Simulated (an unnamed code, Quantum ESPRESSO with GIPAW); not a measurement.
# Si7BaMgO16: from melt to NMR spectrum, part 2 of 2

LAMMPS, the unnamed code and Quantum ESPRESSO with GIPAW; PBE.

So far. Step 1 (Electric field gradients): The largest coupling is 116.0 MHz, on Ba8 (Ba[6]).

**3. Shieldings**

Level of this step: DFT, PBE, plane-wave PAW (pslibrary 1.0.0 recipes), scalar-relativistic, GIPAW shieldings (Quantum ESPRESSO with GIPAW).

Linear response to a magnetic field of long wavelength gives the induced current, and from it the shielding tensor of every atom at once.

The input, nmr.in:

```
&inputgipaw
  job = 'nmr'
  prefix = 'x'
  tmp_dir = './tmp/'
  restart_mode = 'from_scratch'
  verbosity = 'low'
  q_gipaw = 0.01
  spline_ps = .true.
  conv_threshold = 1.0d-12
  use_nmr_macroscopic_shape = .false.
  pawproj(1) = .true.
  pawproj(2) = .true.
  pawproj(3) = .true.
  pawproj(4) = .true.
/
```

On the command line:

```console
$ mpirun -np 4 gipaw.x -in nmr.in > nmr.out
```

The log of the run:

```text
[banner, memory and clock lines left out]
[a note of our patched build left out]

     Parallelizing q-star over 1 images

     IMPORTANT: XC functional enforced from input :
     Exchange-correlation= PBE
                           (   1   4   3   4   0   0   0)
     Any further DFT definition will be discarded
     Please, verify this is what you really want

     In Ba.pbe-spn-kjpaw_psl.1.0.0-gipaw.UPF the largest augmentation function (projectors 4 and 5, L = 2) is 15.9 times
     as large as its charge; the limit is 4.5
     Functions over the limit replaced by smooth ones with the moment of the charge, as in the saved run: 4

     Check: negative core charge=   -0.000004
[...]
projs nearly linearly dependent: l=0  n1,n2= 1, 2  s=  0.99046270
[...]
alpha_pv=    145.5640 eV

     spline_ps is .false., expect some extrapolation errors

     q-space interpolation up to    72.00 Rydberg

     GIPAW job: nmr
     NMR macroscopic correction: no
[...]
Computing the magnetic susceptibility     isolve=0    ethr=  0.1000E-11
     Starting from scratch
     k-point #    1 of     4      pool #  1
[...]
End of magnetic susceptibility calculation

     f-sum rule (1st term):
          -135.7592         -0.0012          0.0143
            -0.0012       -135.7312         -0.0069
             0.0146         -0.0070       -135.7502

     f-sum rule (2nd term):
            -2.5719          0.0011         -0.0088
             0.0010         -2.5805          0.0054
            -0.0090          0.0055         -2.5736

     f-sum rule (should be  -138.3384):
          -138.3311         -0.0001          0.0055
            -0.0002       -138.3117         -0.0015
             0.0056         -0.0015       -138.3238

[... susceptibilities left out ...]
     Contributions to the NMR chemical shifts: -------------------------------

     Macroscopic shape contribution in ppm:                    0.00
             0.0000          0.0000          0.0000
             0.0000          0.0000          0.0000
             0.0000          0.0000          0.0000

     Core contribution in ppm:

     Atom  1  Si  pos: (  0.900262  0.864336  0.936479)  core sigma:         837.79
     Atom  2  Si  pos: (  0.280272  0.268285  0.218981)  core sigma:         837.79
     Atom  3  Si  pos: (  0.800033  0.622859  0.284322)  core sigma:         837.79
     Atom  4  Si  pos: (  0.241949  0.758463  0.620996)  core sigma:         837.79
     Atom  5  Si  pos: (  0.502819 -0.023584  0.901501)  core sigma:         837.79
     Atom  6  Si  pos: (  0.856959  0.208042  0.327402)  core sigma:         837.79
     Atom  7  Si  pos: (  0.220089  0.681086  0.222315)  core sigma:         837.79
     Atom  8  Ba  pos: (  0.545468  0.408355  0.603475)  core sigma:        6129.78
     Atom  9  Mg  pos: (  0.539181  0.926849  0.435262)  core sigma:         412.82
     Atom 10  O   pos: (  0.272629  0.567264  0.691633)  core sigma:         271.07
     Atom 11  O   pos: (  0.283057  0.778056  0.405640)  core sigma:         271.07
     Atom 12  O   pos: (  0.309188  0.800564  0.067881)  core sigma:         271.07
     Atom 13  O   pos: (  0.074560  0.218076  0.246550)  core sigma:         271.07
     Atom 14  O   pos: (  0.409169 -0.050340  0.706659)  core sigma:         271.07
[...]
Atom 25  O   pos: (  0.882261  0.673842  1.033178)  core sigma:         271.07

     Bare contribution in ppm:

     Atom  1  Si  pos: (  0.900262  0.864336  0.936479)  bare sigma:         -25.92
[...]
Atom  2  Si  pos: (  0.280272  0.268285  0.218981)  bare sigma:         -25.96
[...]
Atom  3  Si  pos: (  0.800033  0.622859  0.284322)  bare sigma:         -26.32
[...]
Atom  4  Si  pos: (  0.241949  0.758463  0.620996)  bare sigma:         -26.14
[...]
Atom  1  Si  pos: (  0.900262  0.864336  0.936479)  Total sigma:         434.71
[...]
Si      1    anisotropy:     19.66    eta:    0.3014
[...]
Atom  2  Si  pos: (  0.280272  0.268285  0.218981)  Total sigma:         427.40
[...]
Si      2    anisotropy:     86.48    eta:    0.2281
[...]
Atom  3  Si  pos: (  0.800033  0.622859  0.284322)  Total sigma:         425.22
[...]
Si      3    anisotropy:     73.16    eta:    0.1644
[...]
Atom  4  Si  pos: (  0.241949  0.758463  0.620996)  Total sigma:         415.68
[...]
Si      4    anisotropy:    141.69    eta:    0.1503
[...]
Atom  5  Si  pos: (  0.502819 -0.023584  0.901501)  Total sigma:         427.58
[...]
Si      5    anisotropy:    -20.93    eta:    0.9792
[...]
Atom  6  Si  pos: (  0.856959  0.208042  0.327402)  Total sigma:         433.21
[...]
Si      6    anisotropy:     88.28    eta:    0.3123
[...]
Atom  7  Si  pos: (  0.220089  0.681086  0.222315)  Total sigma:         441.88
[...]
Si      7    anisotropy:     23.37    eta:    0.6050
[...]
Atom  8  Ba  pos: (  0.545468  0.408355  0.603475)  Total sigma:        5231.88
[...]
Ba      8    anisotropy:    390.97    eta:    0.7449
[...]
Atom  9  Mg  pos: (  0.539181  0.926849  0.435262)  Total sigma:         551.33
[...]
Mg      9    anisotropy:     40.36    eta:    0.3581
[...]
Atom 10  O   pos: (  0.272629  0.567264  0.691633)  Total sigma:          96.38
[...]
O      10    anisotropy:    172.15    eta:    0.1693
[...]
Atom 11  O   pos: (  0.283057  0.778056  0.405640)  Total sigma:         188.57
[...]
O      11    anisotropy:     63.45    eta:    0.2608
[...]
Atom 12  O   pos: (  0.309188  0.800564  0.067881)  Total sigma:         208.52
[...]
O      12    anisotropy:     78.44    eta:    0.2191
[...]
Atom 13  O   pos: (  0.074560  0.218076  0.246550)  Total sigma:         208.71
[...]
O      13    anisotropy:     90.26    eta:    0.1138
[...]
Atom 14  O   pos: (  0.409169 -0.050340  0.706659)  Total sigma:         193.24
[...]
O      14    anisotropy:     61.44    eta:    0.2428
[...]
Atom 15  O   pos: (  0.338913  0.198293  0.017752)  Total sigma:         193.26
[...]
O      15    anisotropy:     65.60    eta:    0.4595
[...]
Atom 16  O   pos: (  1.048678  0.855674  0.783361)  Total sigma:         207.79
[...]
O      16    anisotropy:     72.34    eta:    0.2266
[...]
Atom 17  O   pos: (  0.710178  0.904544  0.843692)  Total sigma:         202.66
[...]
O      17    anisotropy:     69.16    eta:    0.2782
[...]
Atom 18  O   pos: (  0.301924  0.484268  0.211087)  Total sigma:         210.42
[...]
O      18    anisotropy:     84.14    eta:    0.0422
[...]
Atom 19  O   pos: (  0.405271  0.188526  0.367554)  Total sigma:         161.67
[...]
O      19    anisotropy:     82.94    eta:    0.5114
[...]
Atom 20  O   pos: (  0.656516  0.694294  0.421602)  Total sigma:         162.03
[...]
O      20    anisotropy:     60.73    eta:    0.3033
[...]
Atom 21  O   pos: (  0.788404  0.408661  0.281610)  Total sigma:         199.95
[...]
O      21    anisotropy:     59.39    eta:    0.2772
[...]
Atom 22  O   pos: (  0.827328  0.091338  0.147488)  Total sigma:         205.01
[...]
O      22    anisotropy:     90.54    eta:    0.1713
[...]
Atom 23  O   pos: (  0.744199  0.135605  0.489075)  Total sigma:         161.73
[...]
O      23    anisotropy:     53.80    eta:    0.2382
[...]
Atom 24  O   pos: (  1.001494  0.681771  0.336061)  Total sigma:         208.55
[...]
O      24    anisotropy:     89.02    eta:    0.1167
[...]
Atom 25  O   pos: (  0.882261  0.673842  1.033178)  Total sigma:         196.85
[...]
O      25    anisotropy:     72.28    eta:    0.2035
[...]
```

This build of gipaw.x prints that it isn't audited and that its numbers are no references by themselves.

The f-sum rule, a check on cutoff and mesh, is missed by at most 0.027 electrons on its diagonal, or 0.001 an atom.

**4. Sites, surroundings and shifts**

A spectrum shows classes of sites and no single atoms, so each atom is labelled by its neighbours.

To turn shieldings into shifts, lines fitted to measured solids are used. 29Si: δ = (307.6 − σ) / 1.246, zero at TMS, fitted to 11 measured sites in Al2Si2O5(OH)4, Al2SiO5, BaSiO3, Li2Si2O5, LiAlSi2O6, Mg3Si4O10(OH)2, Na2Si2O5, SiO2 and SrLi2SiO4 and others, with a scatter of 1.4 ppm (standard error over the points kept). Those crystals were relaxed in atoms and cell by the unnamed code on the PAW set used for this model (soft_1). The σ that goes into the line is σ_iso plus the shape term of a spherical sample, 7.2 ppm here. No line is used for 25Mg: fewer than four measured compounds were at hand. The silicon line rests on four-coordinate oxides alone. Of the shifts, some of 29Si (fitted from -108.5 to -68 ppm) lie beyond the fitted range, where the error can exceed the scatter.

The shieldings hold no macroscopic shape term. Neighbours count within bond cut-offs, each next neighbour once, also across a shared edge; Qn counts bridges to any network cation, and angles are those at anions between two network cations; modifiers count anions within a fixed reach (Li 2.6, Na and Ca 3.0, Sr 3.2, Ba 3.4, K 3.45 Å to O), and bonds to H stay out of an anion's mean; (×n) marks like atoms. Qn is a tetrahedron with n bridging anions; a number in brackets is a coordination number. C_Q is for 17O, 25Mg and 137Ba.

```tsv
atom	surroundings	further	mean bond (Å)	bridge angle (°)	σ_iso (ppm)	span (ppm)	δ_iso (ppm)	C_Q (MHz)	η_Q
Si1	Q4	next 4 Si	1.627	146	434.7	21.6	-107.8	-	-
Si2	Q3	next 3 Si	1.639	146	427.4	93.1	-102.0	-	-
Si3	Q3	next 3 Si	1.632	150	425.2	77.2	-100.2	-	-
Si4	Q3	next 3 Si	1.649	136	415.7	148.8	-92.6	-	-
Si5	Q4	next 4 Si	1.633	143	427.6	27.8	-102.1	-	-
Si6	Q3	next 3 Si	1.631	159	433.2	97.5	-106.6	-	-
Si7	Q4	next 4 Si	1.628	154	441.9	28.1	-113.6	-	-
Ba8	Ba[6]	-	2.834	-	5232	488	-	-116.0	0.36
Mg9	Mg[5]	-	2.081	-	551.3	45.2	-	16.74	0.52
O10	non-bridging Si-O	near 1 Ba	1.568	-	96.4	181.9	-	-2.87	0.20
O11	bridging Si-O-Si	near 1 Mg	1.662	137	188.6	69.0	-	-5.57	0.66
O12	bridging Si-O-Si	-	1.625	170	208.5	84.2	-	-6.76	0.06
O13	bridging Si-O-Si	-	1.627	158	208.7	93.7	-	-6.46	0.03
O14	bridging Si-O-Si	near 1 Mg	1.690	130	193.2	66.4	-	-4.99	0.83
O15	bridging Si-O-Si	near 1 Ba	1.658	129	193.3	75.7	-	-5.33	0.64
O16	bridging Si-O-Si	-	1.628	139	207.8	77.8	-	-5.98	0.24
O17	bridging Si-O-Si	-	1.630	144	202.7	75.6	-	-6.13	0.21
O18	bridging Si-O-Si	-	1.638	151	210.4	85.3	-	-6.34	0.05
O19	non-bridging Si-O	near 1 Ba, 1 Mg	1.597	-	161.7	97.1	-	-3.72	0.58
O20	non-bridging Si-O	near 1 Ba, 1 Mg	1.606	-	162.0	66.9	-	-3.28	0.66
O21	bridging Si-O-Si	near 1 Ba	1.641	155	200.0	64.9	-	-6.05	0.06
O22	bridging Si-O-Si	-	1.632	164	205.0	95.7	-	-6.52	0.05
O23	non-bridging Si-O	near 1 Ba, 1 Mg	1.598	-	161.7	58.1	-	-3.67	0.53
O24	bridging Si-O-Si	-	1.626	160	208.5	92.5	-	-6.50	0.02
O25	bridging Si-O-Si	-	1.638	134	196.9	77.2	-	-5.58	0.40
```

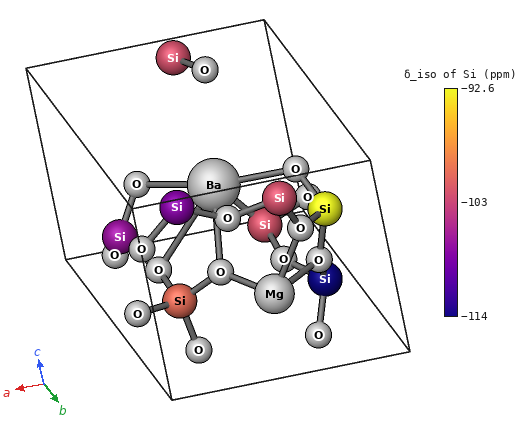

The Si atoms coloured by δ_iso. Some periodic images of atoms are drawn too.

Gathered by surroundings (P_Q = |C_Q| (1 + η²/3)^½):

```tsv
nucleus	surroundings	atoms	scale	mean (ppm)	range (ppm)	mean P_Q (MHz)
29Si	Q3	4	δ_iso	-100.3	-106.6 to -92.6	-
29Si	Q4	3	δ_iso	-107.8	-113.6 to -102.1	-
17O	non-bridging Si-O	4	σ_iso	145.5	96.4 to 162.0	3.54
17O	bridging Si-O-Si	12	σ_iso	202.0	188.6 to 210.4	6.15
25Mg	Mg[5]	1	σ_iso	551.3	-	17.48
137Ba	Ba[6]	1	σ_iso	5232	-	118.55
```

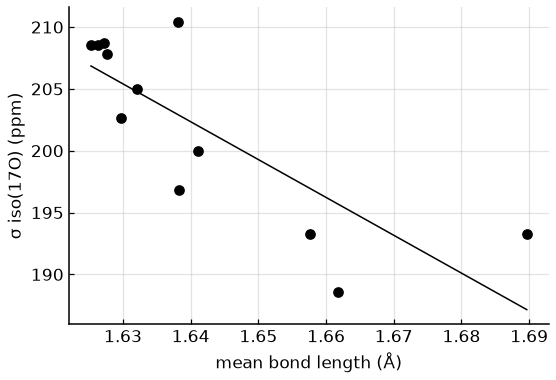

σ_iso of the bridging Si-O-Si sites against their mean bond length, with a straight-line fit.

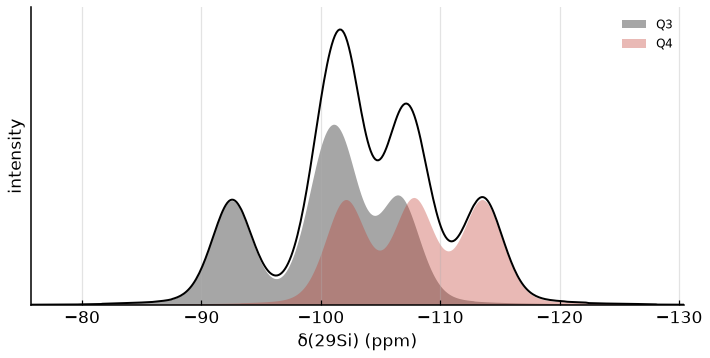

Simulated spectrum: 29Si MAS at 25 kHz, 7.05 T (59.7 MHz), lines broadened by 4 ppm; rigid lattice, with dipolar and J couplings left out. Well-separated maxima, weaker and overlapping ones left out (ppm: height): -92.6: 0.38, -101.6: 1.00, -107.2: 0.73, -113.6: 0.39.

**5. Beside measured glasses**

The compositions differ from the model's, so these are comparisons of like units and no test of the model as a whole.

```tsv
nucleus	unit	quantity	model, mean	atoms	measured	in	source
29Si	Q3	δ_iso	-100.3 ppm	4	-92.3 ppm	70 SiO2–8 MgO–10 CaO–12 Na2O	“Vibrational disorder and densification-induced homogenization of local elasticity in silicate glasses” (2021; pmc:8712522)
29Si	Q4	δ_iso	-107.8 ppm	3	-102.9 ppm	70 SiO2–8 MgO–10 CaO–12 Na2O	“Vibrational disorder and densification-induced homogenization of local elasticity in silicate glasses” (2021; pmc:8712522)
```

**6. Results**

- non-bridging anions per network cation: 0.57
- 29Si in Q3: 4 atoms, mean δ_iso -100.3 ppm
- 29Si in Q4: 3 atoms, mean δ_iso -107.8 ppm
- 17O, non-bridging Si-O: 4 atoms, mean σ_iso 145.5 ppm, mean P_Q 3.54 MHz
- 17O, bridging Si-O-Si: 12 atoms, mean σ_iso 202.0 ppm, mean P_Q 6.15 MHz
- 25Mg, Mg with 5 neighbours: 1 atom, mean σ_iso 551.3 ppm, mean P_Q 17.48 MHz
- 137Ba, Ba with 6 neighbours: 1 atom, mean σ_iso 5232 ppm, mean P_Q 118.55 MHz

**Reading.** The 25 atoms fall into 6 classes of surroundings; 29Si covers δ_iso -113.6 to -92.6 ppm over Q3 and Q4. The mean 29Si shift falls with the number of bridging anions, by 8 ppm per bridge from Q3 to Q4, the order on which Qn assignments rest. Non-bridging oxygens have smaller couplings than bridging ones (mean P_Q 3.5 against 6.1 MHz), as their bonds to the modifiers are more ionic. Over the 12 sites of class bridging Si-O-Si, σ_iso falls with the mean bond length, by 3.1 ppm for each 0.01 Å (correlation -0.80). Of the shifts compared, 29Si in Q3 lies farthest from the measured value, by 8.0 ppm, and 29Si in Q4 nearest, by 4.9 ppm. The shares of structural units belong to this one small cell, cooled at 50 K/ps, and are not those of a real glass; strain and the lack of motion tend to raise C_Q of tetrahedral and modifier sites. In tests on four oxide crystals this set-up gave field gradients 4 to 9 % above those of a second PAW code at oxygen, and 6 % below at Al in corundum. Spin-orbit coupling is missing, which matters for the heavy atoms and their light neighbours. Semilocal functionals place the empty d states of Ba too low, which deshields neighbouring O and F too much. The k mesh (2×2×2, shifted) is coarse and was not converged for this cell.

[Banner, clock, file and message-heading lines were taken out of the pw.x and gipaw.x logs.]

[Logs are printed without paths, hosts, clocks, repeated set-up lines and the standing remarks that a program may print on its own settings, such as how far it seeks lower states.]

[Hosts, paths, dates, database ids (printed as entryN), source tags and the programs' standing remarks are cut or masked in the printed files.]

[Where a shifted k mesh is named, it is that of the shielding runs; field gradients and relaxations by the unnamed code can have run on the unshifted mesh.]

[This study's Quantum ESPRESSO runs used a patched development version (8.0dev).]
